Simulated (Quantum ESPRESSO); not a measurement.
# FeAgO2 with spin–orbit coupling along several axes

Wanted: the anisotropy energy of FeAgO2 and its cost.

Program: Quantum ESPRESSO 7.5. Level of theory: PBEsol; plane waves with PseudoDojo 0.4.1 SR PBEsol standard potentials, then spin–orbit coupling on the fully relativistic files of the same set. Results are calculated unless marked as measured.

**1. Starting point**

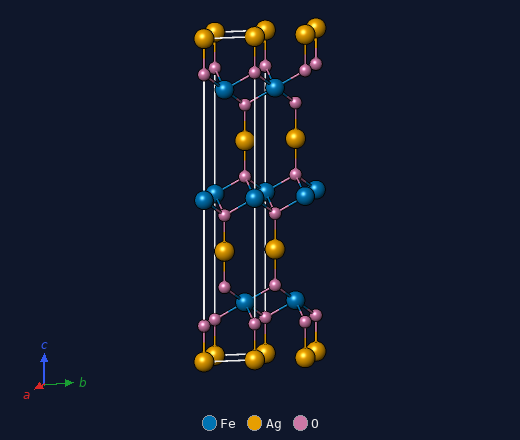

Start, viewed slightly off an axis; iron blue, silver orange, oxygen pink. 1×2×1 cells are drawn. This picture shows the conventional cell, with its axes. Some periodic images of atoms are drawn too.

The cell comes from the Crystallography Open Database.

**2. Collinear run on scalar-relativistic files**

Input file pw.in:

```
&CONTROL
  calculation = 'scf'
  prefix = 'pwscf'
  outdir = './tmp'
  pseudo_dir = './pseudo'
  disk_io = 'low'
/
&SYSTEM
  ibrav = 0
  celldm(1) = 8
  nat = 4
  ntyp = 3
  ecutwfc = 68
  nbnd = 34
  occupations = 'smearing'
  smearing = 'fd'
  degauss = 0.00367493
  nspin = 2
  starting_magnetization(1) = 0.25
  starting_magnetization(2) = 0
  starting_magnetization(3) = 0
/
&ELECTRONS
  conv_thr = 8d-11
  electron_maxstep = 150
  mixing_beta = 0.3
/
ATOMIC_SPECIES
Fe     55.8450 Fe.upf
Ag    107.8682 Ag.upf
O      15.9990 O.upf
CELL_PARAMETERS alat
   0.3589416665844    0.2072350678147    1.4637503607076
  -0.3589416665844    0.2072350678147    1.4637503607076
   0.0000000000000   -0.4144701356531    1.4637503607076
ATOMIC_POSITIONS crystal
Fe      0.5000000000    0.5000000000    0.5000000000
Ag      0.0000000000    0.0000000000    0.0000000000
O       0.1112000000    0.1112000000    0.1112000000
O       0.8888000000    0.8888000000    0.8888000000
K_POINTS automatic
8 8 8 0 0 0
```

Run with:

```console
OMP_NUM_THREADS=1 mpirun -n 4 pw.x -nk 4 -in pw.in > pw.out
```

Numbers of over 12 decimals in the logs are rounded to 6 here.

The log of the run:

```text
Program PWSCF v.7.5 starts

     Message from routine setup:
     using ibrav=0 with symmetry is DISCOURAGED, use correct ibrav instead

     K-points division:     npool     =       4
     Subspace diagonalization in iterative solution of the eigenvalue problem:

     G-vector sticks info
     --------------------
     sticks:   dense  smooth     PW     G-vecs:    dense   smooth      PW
     Sum        1465    1465    471                25267    25267    4643

     Using Slab Decomposition

     bravais-lattice index     =            0
     lattice parameter (alat)  =       8.0000  a.u.
     unit-cell volume          =     334.4840 (a.u.)^3
     number of atoms/cell      =            4
     number of atomic types    =            3
     number of electrons       =        47.00
     number of Kohn-Sham states=           34
     kinetic-energy cutoff     =      68.0000  Ry
     charge density cutoff     =     272.0000  Ry
     scf convergence threshold =      8.0E-11
     mixing beta               =       0.3000
     number of iterations used =            8  plain     mixing
     Exchange-correlation= PBESOL
                           (   1   4  10   8   0   0   0)

     celldm(1)=   8.000000  celldm(2)=   0.000000  celldm(3)=   0.000000
     celldm(4)=   0.000000  celldm(5)=   0.000000  celldm(6)=   0.000000

     crystal axes: (cart. coord. in units of alat)
               a(1) = (   0.358942   0.207235   1.463750 )
               a(2) = (  -0.358942   0.207235   1.463750 )
               a(3) = (   0.000000  -0.414470   1.463750 )

     reciprocal axes: (cart. coord. in units 2 pi/alat)
               b(1) = (  1.392984  0.804240  0.227726 )
               b(2) = ( -1.392984  0.804240  0.227726 )
               b(3) = ( -0.000000 -1.608479  0.227726 )

     PseudoPot. # 1 for Fe read from file:
     Fe.upf
     Pseudo is Norm-conserving + core correction, Zval = 16.0
     Generated using ONCVPSP code by D. R. Hamann
     Using radial grid of 1426 points,  6 beta functions with:
                l(1) =   0
                l(2) =   0
                l(3) =   1
                l(4) =   1
                l(5) =   2
                l(6) =   2

     PseudoPot. # 2 for Ag read from file:
     Ag.upf
     Pseudo is Norm-conserving + core correction, Zval = 19.0
     Generated using ONCVPSP code by D. R. Hamann
     Using radial grid of 1538 points,  6 beta functions with:
                l(1) =   0
                l(2) =   0
                l(3) =   1
                l(4) =   1
                l(5) =   2
                l(6) =   2

     PseudoPot. # 3 for O  read from file:
     O.upf
     Pseudo is Norm-conserving + core correction, Zval =  6.0
     Generated using ONCVPSP code by D. R. Hamann
     Using radial grid of  936 points,  5 beta functions with:
                l(1) =   0
                l(2) =   0
                l(3) =   1
                l(4) =   1
                l(5) =   2

     atomic species   valence    mass     pseudopotential
     Fe               16.00    55.84500     Fe( 1.00)
     Ag               19.00   107.86820     Ag( 1.00)
     O                 6.00    15.99900     O ( 1.00)

     Starting magnetic structure
     atomic species   magnetization
     Fe              0.250
     Ag              0.000
     O               0.000

     12 Sym. Ops., with inversion, found

   Cartesian axes

     site n.     atom                  positions (alat units)
         1        Fe     tau(   1) = (   0.0000000  -0.0000000   2.1956255  )
         2        Ag     tau(   2) = (   0.0000000   0.0000000   0.0000000  )
         3        O      tau(   3) = (   0.0000000  -0.0000000   0.4883071  )
         4        O      tau(   4) = (   0.0000000  -0.0000000   3.9029440  )

     number of k points=    65  Fermi-Dirac smearing, width (Ry)=  0.0037
                       cart. coord. in units 2pi/alat
        k(    1) = (   0.0000000   0.0000000   0.0000000), wk =   0.0019531
        k(    2) = (  -0.0000000  -0.2010599   0.0284657), wk =   0.0117188
        k(    3) = (  -0.0000000  -0.4021198   0.0569314), wk =   0.0117188
        k(    4) = (  -0.0000000  -0.6031798   0.0853971), wk =   0.0117188
        k(    5) = (   0.0000000   0.8042397  -0.1138628), wk =   0.0058594
        [... 60 further k-points ...]

     Dense  grid:    25267 G-vectors     FFT dimensions: (  64,  64,  64)

     Check: negative core charge=   -0.000009
     Generating pointlists ...
     new r_m :   0.1983 (alat units)  1.5864 (a.u.) for type    1
     new r_m :   0.2014 (alat units)  1.6114 (a.u.) for type    2
     new r_m :   0.1983 (alat units)  1.5864 (a.u.) for type    3

     Initial potential from superposition of free atoms

     starting charge      46.9992, renormalised to      47.0000
     Starting wfcs are   28 randomized atomic wfcs +    6 random wfcs

     Self-consistent Calculation

     iteration #  1     ecut=    68.00 Ry     beta= 0.30
     Davidson diagonalization with overlap
     ethr =  1.00E-02,  avg # of iterations =  5.3

     total energy              =    -625.54228332 Ry
     estimated scf accuracy    <       1.62481351 Ry

     total magnetization       =     4.16 Bohr mag/cell
     absolute magnetization    =     4.23 Bohr mag/cell

     iteration #  2     ecut=    68.00 Ry     beta= 0.30
     Davidson diagonalization with overlap
     ethr =  3.46E-03,  avg # of iterations =  2.3

     total energy              =    -625.81247593 Ry
     estimated scf accuracy    <       1.45541888 Ry

     total magnetization       =     3.74 Bohr mag/cell
     absolute magnetization    =     3.90 Bohr mag/cell

     iteration #  3     ecut=    68.00 Ry     beta= 0.30
     Davidson diagonalization with overlap
     ethr =  3.10E-03,  avg # of iterations =  1.1

     total energy              =    -625.99241985 Ry
     estimated scf accuracy    <       0.30294516 Ry

     total magnetization       =     3.17 Bohr mag/cell
     absolute magnetization    =     3.21 Bohr mag/cell

     [... further iterations left out ...]

     iteration # 14     ecut=    68.00 Ry     beta= 0.30
     Davidson diagonalization with overlap
     ethr =  1.06E-10,  avg # of iterations =  1.6

     total energy              =    -626.04136032 Ry
     estimated scf accuracy    <          7.1E-09 Ry

     total magnetization       =     4.78 Bohr mag/cell
     absolute magnetization    =     4.79 Bohr mag/cell

     iteration # 15     ecut=    68.00 Ry     beta= 0.30
     Davidson diagonalization with overlap
     ethr =  1.52E-11,  avg # of iterations =  2.0

     total energy              =    -626.04136032 Ry
     estimated scf accuracy    <          3.3E-09 Ry

     total magnetization       =     4.78 Bohr mag/cell
     absolute magnetization    =     4.79 Bohr mag/cell

     iteration # 16     ecut=    68.00 Ry     beta= 0.30
     Davidson diagonalization with overlap
     ethr =  7.08E-12,  avg # of iterations =  1.5

     total energy              =    -626.04136032 Ry
     estimated scf accuracy    <          2.9E-10 Ry

     total magnetization       =     4.78 Bohr mag/cell
     absolute magnetization    =     4.79 Bohr mag/cell

     iteration # 17     ecut=    68.00 Ry     beta= 0.30
     Davidson diagonalization with overlap
     ethr =  6.10E-13,  avg # of iterations =  1.6

     Magnetic moment per site  (integrated on atomic sphere of radius R)
     atom   1 (R=0.198)  charge= 13.1426  magn=  3.7137
     atom   2 (R=0.201)  charge= 15.3422  magn=  0.0521
     atom   3 (R=0.198)  charge=  5.5446  magn=  0.3031
     atom   4 (R=0.198)  charge=  5.5446  magn=  0.3031

     End of self-consistent calculation

     Number of k-points >= 100: set verbosity='high' to print the bands.

     the Fermi energy is    11.8598 ev

!    total energy              =    -626.04136032 Ry
     estimated scf accuracy    <          5.2E-11 Ry
     smearing contrib. (-TS)   =      -0.00134708 Ry
     internal energy E=F+TS    =    -626.04001324 Ry

     The total energy is F=E-TS. E is the sum of the following terms:
     one-electron contribution =    -302.34508284 Ry
     hartree contribution      =     173.97441207 Ry
     xc contribution           =     -97.59763563 Ry
     ewald contribution        =    -400.07170684 Ry

     total magnetization       =     4.78 Bohr mag/cell
     absolute magnetization    =     4.79 Bohr mag/cell

     convergence has been achieved in  17 iterations

=------------------------------------------------------------------------------=
   JOB DONE.
=------------------------------------------------------------------------------=
```

It took 4.5 min on 4 MPI ranks of Intel Xeon Platinum 8259CL at 2.50GHz (Skylake/Cascade Lake), shared host; peak memory 0.78 GiB.

Spin moment in the atom's sphere by atom:

```
atom  spin moment in the atom's sphere (μB)
 Fe1                                   3.71
 Ag2                                   0.05
  O3                                   0.30
  O4                                   0.30
```

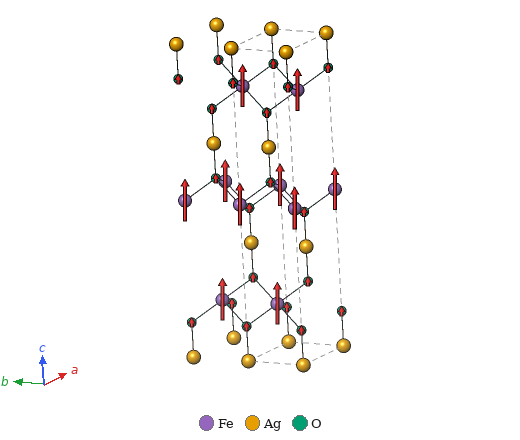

Spin moment in the atom's sphere as arrows, the longest 3.71 μB. Up and down stand for the sign. Arrows give size and sign along the axis of quantisation, drawn up and down the page. Each arrow also spans its atom, so small moments look longer than they are. 1×2×1 conventional cells are drawn. Some periodic images of atoms are drawn too.

Read from the output:

* smearing term TS: 0.01833 eV
* magnetization: 4.784 μB
* absolute magnetization: 4.787 μB
* final state: ferromagnetic

**3. One pass along [001] on 6×6×6**

Each pass runs in a folder of its own that holds a copy of a collinear save from that input. The collinear spin density is turned to the axis, and its potential is diagonalised once with spin–orbit coupling on fully relativistic PseudoDojo files; the sums over occupied states, with the smearing term, are then compared.

Input file pass.in:

```
&CONTROL
  calculation = 'nscf'
  prefix = 'pwscf'
  outdir = './tmp'
  pseudo_dir = './pseudo_fr'
  disk_io = 'low'
/
&SYSTEM
  ibrav = 0
  celldm(1) = 8
  nat = 4
  ntyp = 3
  ecutwfc = 68
  nbnd = 64
  occupations = 'smearing'
  smearing = 'fd'
  degauss = 0.00367493
  noncolin = .true.
  lspinorb = .true.
  lforcet = .true.
  starting_magnetization(1) = 0.25
  angle1(1) = 0
  angle2(1) = -180
  starting_magnetization(2) = 0
  angle1(2) = 0
  angle2(2) = -180
  starting_magnetization(3) = 0
  angle1(3) = 0
  angle2(3) = -180
/
&ELECTRONS
  conv_thr = 8d-11
  electron_maxstep = 150
  mixing_beta = 0.3
  startingpot = 'file'
  startingwfc = 'random'
  diago_thr_init = 1d-09
  diago_full_acc = .true.
/
ATOMIC_SPECIES
Fe     55.8450 Fe.upf
Ag    107.8682 Ag.upf
O      15.9990 O.upf
CELL_PARAMETERS alat
   0.3589416665844    0.2072350678147    1.4637503607076
  -0.3589416665844    0.2072350678147    1.4637503607076
   0.0000000000000   -0.4144701356531    1.4637503607076
ATOMIC_POSITIONS crystal
Fe      0.5000000000    0.5000000000    0.5000000000
Ag      0.0000000000    0.0000000000    0.0000000000
O       0.1112000000    0.1112000000    0.1112000000
O       0.8888000000    0.8888000000    0.8888000000
K_POINTS automatic
6 6 6 0 0 0
```

Run with:

```console
OMP_NUM_THREADS=1 mpirun -n 4 pw.x -nk 4 -in pass.in > pass.out
```

The log of the run:

```text
[banner, memory and clock lines left out]
Program PWSCF v.7.5 starts

     Fixed quantization axis for GGA:    -0.000000   -0.000000    1.000000
     Message from routine setup:
     using ibrav=0 with symmetry is DISCOURAGED, use correct ibrav instead

     bravais-lattice index     =            0
     lattice parameter (alat)  =       8.0000  a.u.
     unit-cell volume          =     334.4840 (a.u.)^3
     number of atoms/cell      =            4
     number of atomic types    =            3
     number of electrons       =        47.00
     number of Kohn-Sham states=           64
     kinetic-energy cutoff     =      68.0000  Ry
     charge density cutoff     =     272.0000  Ry
     Exchange-correlation= PBESOL
                           (   1   4  10   8   0   0   0)
     Noncollinear calculation with spin-orbit

     [... lines left out ...]
     PseudoPot. # 1 for Fe read from file:
     Fe.upf
     Pseudo is Norm-conserving + core correction, Zval = 16.0

     PseudoPot. # 2 for Ag read from file:
     Ag.upf
     Pseudo is Norm-conserving + core correction, Zval = 19.0

     PseudoPot. # 3 for O  read from file:
     O.upf
     Pseudo is Norm-conserving + core correction, Zval =  6.0

     atomic species   valence    mass     pseudopotential
     Fe               16.00    55.84500     Fe( 1.00)
     Ag               19.00   107.86820     Ag( 1.00)
     O                 6.00    15.99900     O ( 1.00)

     12 Sym. Ops., with inversion, found

   Cartesian axes

     site n.     atom                  positions (alat units)
         1        Fe     tau(   1) = (   0.0000000  -0.0000000   2.1956255  )
         2        Ag     tau(   2) = (   0.0000000   0.0000000   0.0000000  )
         3        O      tau(   3) = (   0.0000000  -0.0000000   0.4883071  )
         4        O      tau(   4) = (   0.0000000  -0.0000000   3.9029440  )

     number of k points=    32  Fermi-Dirac smearing, width (Ry)=  0.0037

     Dense  grid:    25267 G-vectors     FFT dimensions: (  64,  64,  64)

     Check: negative core charge=   -0.000009
     Generating pointlists ...
     new r_m :   0.1983 (alat units)  1.5864 (a.u.) for type    1
     new r_m :   0.2014 (alat units)  1.6114 (a.u.) for type    2
     new r_m :   0.1983 (alat units)  1.5864 (a.u.) for type    3
     Message from routine read_rhog:
     some spin components not found

 -----------
Spin angles Theta, Phi (degree) =   0.0000********
 -----------

     The potential is recalculated from file :
     [... lines left out ...]
     Starting wfcs are random

     Band Structure Calculation
     Davidson diagonalization with overlap

     ethr =  1.00E-09,  avg # of iterations = 33.5

     End of band structure calculation

------
 eband, Ef (eV) =   -638.414858        11.876174
------
     [... lines left out ...]
     the Fermi energy is    11.8762 ev
     (compare with:    11.8598 eV, computed in scf)
```

It took 2.7 min on 4 MPI ranks; peak memory 0.69 GiB.

(Part 1 of 2 ends here.)

[Logs and program files are shortened in this print: banners, set-up blocks, solver, clock and traceback lines can be left out without a mark of their own.]

[Logs are printed without paths, hosts, clocks, repeated set-up lines and the standing remarks that a program may print on its own settings, such as how far it seeks lower states.]

[Hosts, paths, dates, database ids (printed as entryN), source tags and the programs' standing remarks are cut or masked in the printed files.]

[Where a cell is said to come from a database of computed structures, the database is the Materials Project.]
